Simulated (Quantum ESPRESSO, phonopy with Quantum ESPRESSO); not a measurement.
# Grüneisen parameters and expansion of CaS (Fm-3m), part 7 of 8

Which modes of CaS drive its thermal expansion?

Measurements to reproduce:
- heat capacity C_P per formula unit 47.4 J/mol/K near room temperature (given in “High-Throughput Prediction of Finite-Temperature Properties using the Quasi-Harmonic Approximation”, 2016, arXiv:1603.06924)

Quantum ESPRESSO 7.5; DFT LDA, scalar-relativistic, plane waves, PseudoDojo norm-conserving pseudopotentials.

So far. Step 17 (Self-consistent run, V/V0 1.03): The run ends at a pressure of -1.88 GPa. Step 18 (Zone-centre response): The Born charges sum to zero within 0.0034 e; the rest is removed before use. Acoustic frequencies in this log differ from zero by the error of the sum rule, which ph.x does not impose.

The database entry behind the starting cell differs from later determinations by our own check (0.1 to 0.3 % short, probably kX units), so it need not match the best structure at ambient conditions.

### Step 19. A displaced supercell

One atom (for the harmonic constants) or a pair of atoms (for the cubic ones) is moved by a few hundredths of an ångström; the forces on all atoms give a column of force constants. The threshold is tight because the forces are small.

System of this step: CaS. The structure is orthorhombic, space group Imm2 (No. 44). Conventional cell: a = 7.944 Å, b = 11.235 Å, c = 7.944 Å, α = 90.00°, β = 90.00°, γ = 90.00°. Nearest to Ca lie 6 S at 2.79 to 2.82 Å. Nearest to Ca lie 6 S at 2.81 Å. Nearest to S lie 6 Ca at 2.81 Å. Farther neighbours and most contacts between anions are not listed.

The input, disp-00001.in:

```
&control
   calculation = 'scf'
   prefix = 'x'
   outdir = './tmp'
   pseudo_dir = './pseudo'
   tprnfor = .true.
   disk_io = 'none'
/
&system
   ibrav = 0
   nat = 16
   ntyp = 2
   ecutwfc = 72.0
   occupations = 'fixed'
   nbnd = 66
/
&electrons
   conv_thr = 1.0d-11
   mixing_beta = 0.7
   electron_maxstep = 100
/
ATOMIC_SPECIES
 Ca     40.0780  Ca.upf
 S      32.0600  S.upf
CELL_PARAMETERS angstrom
     0.000000000    5.617295570    5.617295570
     5.617295570    0.000000000    5.617295570
     5.617295570    5.617295570    0.000000000
ATOMIC_POSITIONS crystal
 Ca     0.002517606   0.000000000   0.000000000
 Ca     0.500000000   0.000000000   0.000000000
 Ca     0.000000000   0.500000000   0.000000000
 Ca     0.500000000   0.500000000   0.000000000
 Ca     0.000000000   0.000000000   0.500000000
 Ca     0.500000000   0.000000000   0.500000000
 Ca     0.000000000   0.500000000   0.500000000
 Ca     0.500000000   0.500000000   0.500000000
 S      0.250000000   0.250000000   0.250000000
 S      0.750000000   0.250000000   0.250000000
 S      0.250000000   0.750000000   0.250000000
 S      0.750000000   0.750000000   0.250000000
 S      0.250000000   0.250000000   0.750000000
 S      0.750000000   0.250000000   0.750000000
 S      0.250000000   0.750000000   0.750000000
 S      0.750000000   0.750000000   0.750000000
K_POINTS automatic
 3 3 3 0 0 0
```

On the command line:

```sh
> OMP_NUM_THREADS=1 mpirun -n 4 pw.x -nk 4 -in disp-00001.in > disp-00001.out
```

The log of the run:

```text
[banner, memory and clock lines left out]
Program PWSCF v.7.5

     Message from routine setup:
     using ibrav=0 with symmetry is DISCOURAGED, use correct ibrav instead

     G-vector sticks info

     bravais-lattice index     =            0
     lattice parameter (alat)  =      15.0121  a.u.
     unit-cell volume          =    2392.2603 (a.u.)^3
     number of atoms/cell      =           16
     number of atomic types    =            2
     number of electrons       =       128.00
[...]
atom    1 type  1   force =    -0.00000000   -0.00300406   -0.00300406
     atom    2 type  1   force =     0.00000000    0.00085022    0.00085022
     atom    3 type  1   force =     0.00067012   -0.00003000    0.00017995
[...]
atom   15 type  2   force =     0.00000494    0.00012000    0.00012000
     atom   16 type  2   force =     0.00000017   -0.00000613   -0.00000613

     Total force =     0.004943     Total SCF correction =     0.000008
     Message from routine punch:
     Nothing written, as per user request (disk_io='none')
[key lines of the parts left out:]
!    total energy              =    -798.39504515 Ry
convergence has been achieved in  14 iterations
```

Elapsed: 4 min, on 4 MPI ranks of Arm Neoverse V1, shared host; 16 min of CPU time.

### Step 20. Lattice dynamics at this volume, V/V0 1.03

This step: DFT LDA, scalar-relativistic, plane waves, PseudoDojo norm-conserving pseudopotentials (phonopy with Quantum ESPRESSO 4.10.0 / 7.5).

Run time: 4 min. Hardware: 8 threads.

No mode is imaginary beyond numerical noise along the path. The highest zone-centre mode (no LO–TO term) moved by -6.2 % for a volume change of +3.0 %.

The time given is that of the 2 pw.x runs on displaced cells behind this step.

### Step 21. Ground state at this cell, V/V0 0.97

A tight ground state at this cell gives the energy of this member; its pressure is the stress at this cutoff, which can carry an offset from the finite basis.

This step: DFT LDA, scalar-relativistic, plane waves, PseudoDojo norm-conserving pseudopotentials (Quantum ESPRESSO 7.5).

System of this step: CaS. It takes space group Fm-3m (No. 225, cubic). The conventional cell has a = 5.506 Å, b = 5.506 Å, c = 5.506 Å, α = 90.00°, β = 90.00°, γ = 90.00°. Nearest to Ca lie 6 S at 2.75 Å. Nearest to S lie 6 Ca at 2.75 Å. Farther neighbours and most contacts between anions are not listed.

The input, scf.in:

```
&control
   calculation = 'scf'
   prefix = 'x'
   outdir = './tmp'
   pseudo_dir = './pseudo'
   tprnfor = .true.
   tstress = .true.
/
&system
   ibrav = 0
   nat = 2
   ntyp = 2
   ecutwfc = 72.0
   occupations = 'fixed'
   nbnd = 10
/
&electrons
   conv_thr = 1.0d-12
   mixing_beta = 0.7
   electron_maxstep = 100
/
ATOMIC_SPECIES
 Ca     40.0780  Ca.upf
 S      32.0600  S.upf
CELL_PARAMETERS angstrom
     0.000000000    2.753016306    2.753016306
     2.753016306    0.000000000    2.753016306
     2.753016306    2.753016306    0.000000000
ATOMIC_POSITIONS crystal
 Ca     0.000000000   0.000000000   0.000000000
 S      0.500000000   0.500000000   0.500000000
K_POINTS automatic
 8 8 8 0 0 0
```

On the command line:

```sh
> OMP_NUM_THREADS=1 mpirun -n 8 pw.x -nk 8 -in scf.in > scf.out
```

The log of the run:

```text
[banner, memory and clock lines left out]
Program PWSCF v.7.5

     Message from routine setup:
     using ibrav=0 with symmetry is DISCOURAGED, use correct ibrav instead

     G-vector sticks info

     bravais-lattice index     =            0
     lattice parameter (alat)  =       7.3574  a.u.
     unit-cell volume          =     281.6132 (a.u.)^3
     number of atoms/cell      =            2
     number of atomic types    =            2
     number of electrons       =        16.00
[...]
atom    2 type  2   force =     0.00000000    0.00000000   -0.00000000

     Total force =     0.000000     Total SCF correction =     0.000000

     Computing stress (Cartesian axis) and pressure

          total   stress  (Ry/bohr**3)                   (kbar)     P=       21.90
   0.00014887   0.00000000  -0.00000000           21.90        0.00       -0.00
   0.00000000   0.00014887   0.00000000            0.00       21.90        0.00
  -0.00000000   0.00000000   0.00014887           -0.00        0.00       21.90

     XML data file, charge density, pseudopotentials, collected wavefunctions
[key lines of the parts left out:]
!    total energy              =     -99.79938340 Ry
convergence has been achieved in  13 iterations
```

Wall time 4.3 s (8 MPI ranks).

The run ends at a pressure of 2.19 GPa.

### Step 22. Zone-centre response

In a polar crystal the Born charges and ε∞ give the long-range dipole term that a finite supercell misses. They are those of this k-mesh and were not tested on a denser one; where the gap is small they converge slowly, and the LO modes with them.

The input, ph.in:

```
phonons
&inputph
   prefix = 'x'
   outdir = './tmp'
   fildyn = 'x.dyn'
   tr2_ph = 1.0d-18
   epsil = .true.
/
0.000000000 0.000000000 0.000000000
```

scf.in is that of step 21.

On the command line:

```sh
> OMP_NUM_THREADS=1 mpirun -n 8 ph.x -nk 8 -in ph.in > ph.out
```

The log of the run:

```text
[banner, memory and clock lines left out]
Program PHONON v.7.5

     ./tmp/x.save/

     IMPORTANT: XC functional enforced from input :
     Exchange-correlation= PW
                           (   1   4   0   0   0   0   0)
     Any further DFT definition will be discarded
     Please, verify this is what you really want

     G-vector sticks info

     Reading collected, re-writing distributed wavefunctions in ./tmp/

     Number and degeneracy of irreps per q-point
       N         xq(1)         xq(2)         xq(3)   N irreps
[...]
freq (    1) =       0.025424 [THz] =       0.848063 [cm-1]
     freq (    2) =       0.025424 [THz] =       0.848063 [cm-1]
     freq (    3) =       0.025424 [THz] =       0.848063 [cm-1]
     freq (    4) =       7.737416 [THz] =     258.092424 [cm-1]
     freq (    5) =       7.737416 [THz] =     258.092424 [cm-1]
     freq (    6) =       7.737416 [THz] =     258.092424 [cm-1]
 **************************************************************************

     Mode symmetry, O_h (m-3m)  point group:

     freq (   1-   3) =          0.8  [cm-1]   --> T_1u G_15  G_4- I
     freq (   4-   6) =        258.1  [cm-1]   --> T_1u G_15  G_4- I
```

The job ended after 52 s (8 MPI ranks; 6.9 min of CPU time).

ε∞:

```
5.53 0.00 0.00
0.00 5.53 0.00
0.00 0.00 5.53
```

The Born charges sum to zero within 0.0043 e; the rest is removed before use. Acoustic frequencies in this log differ from zero by the error of the sum rule, which ph.x does not impose.

### Step 23. A displaced supercell

One atom (for the harmonic constants) or a pair of atoms (for the cubic ones) is moved by a few hundredths of an ångström; the forces on all atoms give a column of force constants. The threshold is tight because the forces are small.

System of this step: CaS. The structure is orthorhombic, space group Imm2 (No. 44). The conventional cell has a = 7.787 Å, b = 11.012 Å, c = 7.787 Å, α = 90.00°, β = 90.00°, γ = 90.00°. Nearest to Ca lie 6 S at 2.74 to 2.77 Å. Ca has 6 S at 2.75 Å nearest. Nearest to Ca lie 6 S at 2.75 Å. Nearest to S lie 6 Ca at 2.75 Å. Farther neighbours and most contacts between anions are not listed.

Changes to disp-00001.in since step 19:

```diff
@@ -25,7 +25,7 @@
 CELL_PARAMETERS angstrom
-     0.000000000    5.617295570    5.617295570
-     5.617295570    0.000000000    5.617295570
-     5.617295570    5.617295570    0.000000000
+     0.000000000    5.506032611    5.506032611
+     5.506032611    0.000000000    5.506032611
+     5.506032611    5.506032611    0.000000000
 ATOMIC_POSITIONS crystal
- Ca     0.002517606   0.000000000   0.000000000
+ Ca     0.002568480   0.000000000   0.000000000
  Ca     0.500000000   0.000000000   0.000000000
```

On the command line:

```sh
> OMP_NUM_THREADS=1 mpirun -n 4 pw.x -nk 4 -in disp-00001.in > disp-00001.out
```

The log of the run:

```text
[banner, memory and clock lines left out]
Program PWSCF v.7.5

     Message from routine setup:
     using ibrav=0 with symmetry is DISCOURAGED, use correct ibrav instead

     G-vector sticks info

     bravais-lattice index     =            0
     lattice parameter (alat)  =      14.7147  a.u.
     unit-cell volume          =    2252.9053 (a.u.)^3
     number of atoms/cell      =           16
     number of atomic types    =            2
     number of electrons       =       128.00
[...]
atom    1 type  1   force =    -0.00000000   -0.00367271   -0.00367271
     atom    2 type  1   force =     0.00000000    0.00092389    0.00092389
     atom    3 type  1   force =     0.00070988   -0.00003465    0.00021374
[...]
atom   15 type  2   force =     0.00000694    0.00009860    0.00009860
     atom   16 type  2   force =     0.00000064   -0.00000326   -0.00000326

     Total force =     0.005997     Total SCF correction =     0.000002
     Message from routine punch:
     Nothing written, as per user request (disk_io='none')
[key lines of the parts left out:]
!    total energy              =    -798.39441030 Ry
convergence has been achieved in  14 iterations
```

Wall time 2.6 min (4 MPI ranks).

### Step 24. Lattice dynamics at this volume, V/V0 0.97

This step: DFT LDA, scalar-relativistic, plane waves, PseudoDojo norm-conserving pseudopotentials (phonopy with Quantum ESPRESSO 4.10.0 / 7.5).

Elapsed: 2.6 min, on 8 threads.

Phonopy, LO-TO term from ph.x's tensors. The phonon branches at the labelled points (cm⁻¹):

```csv
point,branch 1,branch 2,branch 3,branch 4,branch 5,branch 6
Γ,0,0,0,258,258,364
X,122,122,186,267,267,285
U,143,175,192,251,268,284
jump to K,143,175,192,251,268,284
Γ,0,0,0,258,258,364
L,184,184,221,221,281,294
W,162,162,207,227,280,280
X,122,122,186,267,267,285
```

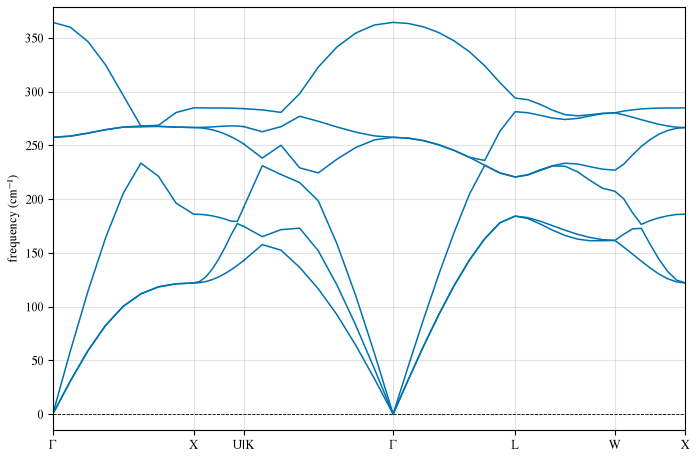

Phonon branches along the path.

No mode is imaginary beyond numerical noise along the path. The highest zone-centre mode (no LO–TO term) moved by +6.4 % for a volume change of -3.0 %.

The time given is that of the 2 pw.x runs on displaced cells behind this step.

### Step 25. Self-consistent run, V/V0 1.05

A tight ground state at this cell gives the energy of this member; its pressure is the stress at this cutoff, which can carry an offset from the finite basis.

This step: DFT LDA, scalar-relativistic, plane waves, PseudoDojo norm-conserving pseudopotentials (Quantum ESPRESSO 7.5).

System of this step: CaS. Symmetry: Fm-3m, No. 225, cubic system. The conventional cell has a = 5.653 Å, b = 5.653 Å, c = 5.653 Å, α = 90.00°, β = 90.00°, γ = 90.00°. Nearest to Ca lie 6 S at 2.83 Å. S has 6 Ca at 2.83 Å nearest. Farther neighbours and most contacts between anions are not listed.

Changes to scf.in since step 22:

```diff
@@ -25,5 +25,5 @@
 CELL_PARAMETERS angstrom
-     0.000000000    2.753016306    2.753016306
-     2.753016306    0.000000000    2.753016306
-     2.753016306    2.753016306    0.000000000
+     0.000000000    2.826710325    2.826710325
+     2.826710325    0.000000000    2.826710325
+     2.826710325    2.826710325    0.000000000
 ATOMIC_POSITIONS crystal
```

On the command line:

```sh
> OMP_NUM_THREADS=1 mpirun -n 8 pw.x -nk 8 -in scf.in > scf.out
```

The log of the run:

```text
[banner, memory and clock lines left out]
Program PWSCF v.7.5

     Message from routine setup:
     using ibrav=0 with symmetry is DISCOURAGED, use correct ibrav instead

     G-vector sticks info

     bravais-lattice index     =            0
     lattice parameter (alat)  =       7.5543  a.u.
     unit-cell volume          =     304.8390 (a.u.)^3
     number of atoms/cell      =            2
     number of atomic types    =            2
     number of electrons       =        16.00
[...]
atom    2 type  2   force =     0.00000000    0.00000000    0.00000000

     Total force =     0.000000     Total SCF correction =     0.000000

     Computing stress (Cartesian axis) and pressure

          total   stress  (Ry/bohr**3)                   (kbar)     P=      -29.84
  -0.00020282   0.00000000  -0.00000000          -29.84        0.00       -0.00
   0.00000000  -0.00020282   0.00000000            0.00      -29.84        0.00
  -0.00000000  -0.00000000  -0.00020282           -0.00       -0.00      -29.84

     XML data file, charge density, pseudopotentials, collected wavefunctions
[key lines of the parts left out:]
!    total energy              =     -99.79848199 Ry
convergence has been achieved in  12 iterations
```

It took 5.7 s on 8 MPI ranks.

The run ends at a pressure of -2.98 GPa.

### Step 26. Zone-centre response

In a polar crystal the Born charges and ε∞ give the long-range dipole term that a finite supercell misses. They are those of this k-mesh and were not tested on a denser one; where the gap is small they converge slowly, and the LO modes with them.

ph.in is that of step 22.

scf.in is that of step 25.

On the command line:

```sh
> OMP_NUM_THREADS=1 mpirun -n 8 ph.x -nk 8 -in ph.in > ph.out
```

The log of the run:

```text
[banner, memory and clock lines left out]
Program PHONON v.7.5

     ./tmp/x.save/

     IMPORTANT: XC functional enforced from input :
     Exchange-correlation= PW
                           (   1   4   0   0   0   0   0)
     Any further DFT definition will be discarded
     Please, verify this is what you really want

     G-vector sticks info

     Reading collected, re-writing distributed wavefunctions in ./tmp/

     Number and degeneracy of irreps per q-point
       N         xq(1)         xq(2)         xq(3)   N irreps
[...]
freq (    1) =       0.032639 [THz] =       1.088729 [cm-1]
     freq (    2) =       0.032639 [THz] =       1.088729 [cm-1]
     freq (    3) =       0.032639 [THz] =       1.088729 [cm-1]
     freq (    4) =       6.528724 [THz] =     217.774786 [cm-1]
     freq (    5) =       6.528724 [THz] =     217.774786 [cm-1]
     freq (    6) =       6.528724 [THz] =     217.774786 [cm-1]
 **************************************************************************

     Mode symmetry, O_h (m-3m)  point group:

     freq (   1-   3) =          1.1  [cm-1]   --> T_1u G_15  G_4- I
     freq (   4-   6) =        217.8  [cm-1]   --> T_1u G_15  G_4- I
```

The job ended after 84 s (8 MPI ranks; 11 min of CPU time).

The Born charges sum to zero within 0.0031 e; the rest is removed before use. Acoustic frequencies in this log differ from zero by the error of the sum rule, which ph.x does not impose.

### Step 27. A displaced supercell

One atom (for the harmonic constants) or a pair of atoms (for the cubic ones) is moved by a few hundredths of an ångström; the forces on all atoms give a column of force constants. The threshold is tight because the forces are small.

System of this step: CaS. Symmetry: Imm2, No. 44, orthorhombic system. The conventional cell has a = 7.995 Å, b = 11.307 Å, c = 7.995 Å, α = 90.00°, β = 90.00°, γ = 90.00°. Nearest to Ca lie 6 S at 2.81 to 2.84 Å. Nearest to Ca lie 6 S at 2.83 Å. Ca has 6 S at 2.83 Å nearest. Nearest to S lie 6 Ca at 2.83 Å. Farther neighbours and most contacts between anions are not listed.

Changes to disp-00001.in since step 23:

```diff
@@ -25,7 +25,7 @@
 CELL_PARAMETERS angstrom
-     0.000000000    5.506032611    5.506032611
-     5.506032611    0.000000000    5.506032611
-     5.506032611    5.506032611    0.000000000
+     0.000000000    5.653420650    5.653420650
+     5.653420650    0.000000000    5.653420650
+     5.653420650    5.653420650    0.000000000
 ATOMIC_POSITIONS crystal
- Ca     0.002568480   0.000000000   0.000000000
+ Ca     0.002501518   0.000000000   0.000000000
  Ca     0.500000000   0.000000000   0.000000000
```

On the command line:

```sh
> OMP_NUM_THREADS=1 mpirun -n 4 pw.x -nk 4 -in disp-00001.in > disp-00001.out
```

The log of the run:

```text
[banner, memory and clock lines left out]
Program PWSCF v.7.5

     Message from routine setup:
     using ibrav=0 with symmetry is DISCOURAGED, use correct ibrav instead

     G-vector sticks info

     bravais-lattice index     =            0
     lattice parameter (alat)  =      15.1086  a.u.
     unit-cell volume          =    2438.7119 (a.u.)^3
     number of atoms/cell      =           16
     number of atomic types    =            2
     number of electrons       =       128.00
[...]
atom    1 type  1   force =    -0.00000000   -0.00280959   -0.00280959
     atom    2 type  1   force =    -0.00000000    0.00082851    0.00082851
     atom    3 type  1   force =     0.00065772   -0.00002888    0.00017062
[...]
atom   15 type  2   force =     0.00000450    0.00012551    0.00012551
     atom   16 type  2   force =     0.00000056   -0.00000683   -0.00000683

     Total force =     0.004643     Total SCF correction =     0.000003
     Message from routine punch:
     Nothing written, as per user request (disk_io='none')
[key lines of the parts left out:]
!    total energy              =    -798.38737851 Ry
convergence has been achieved in  14 iterations
```

Run time: 4.1 min. Hardware: 4 MPI ranks.

### Step 28. Phonons, V/V0 1.05

This step: DFT LDA, scalar-relativistic, plane waves, PseudoDojo norm-conserving pseudopotentials (phonopy with Quantum ESPRESSO 4.10.0 / 7.5).

Elapsed: 4.1 min, on 8 threads.

Phonopy, LO-TO term from ph.x's tensors. Phonon branches along the path, in cm⁻¹:

```csv
point,branch 1,branch 2,branch 3,branch 4,branch 5,branch 6
Γ,0,0,0,217,217,335
X,122,122,182,223,223,240
U,131,172,182,212,229,239
jump to K,131,172,182,212,229,239
Γ,0,0,0,217,217,335
L,156,156,191,191,257,270
W,160,160,180,200,236,236
X,122,122,182,223,223,240
```

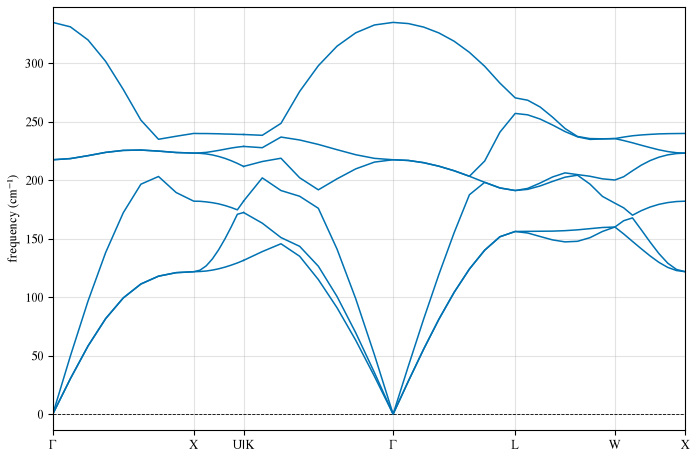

Phonon branches along the path.

No mode is imaginary beyond numerical noise along the path. The highest zone-centre mode (no LO–TO term) moved by -10.2 % for a volume change of +5.0 %.

The time given is that of the 2 pw.x runs on displaced cells behind this step.

(Part 7 of 8 ends here.)

[Logs are printed without paths, hosts, clocks, repeated set-up lines and the standing remarks that a program may print on its own settings, such as how far it seeks lower states.]

[Hosts, paths, dates, database ids (printed as entryN), source tags and the programs' standing remarks are cut or masked in the printed files.]

[A step with changed settings may run another functional than the one named; its input shows which.]

[Of the runs on displaced cells, only some may be shown.]
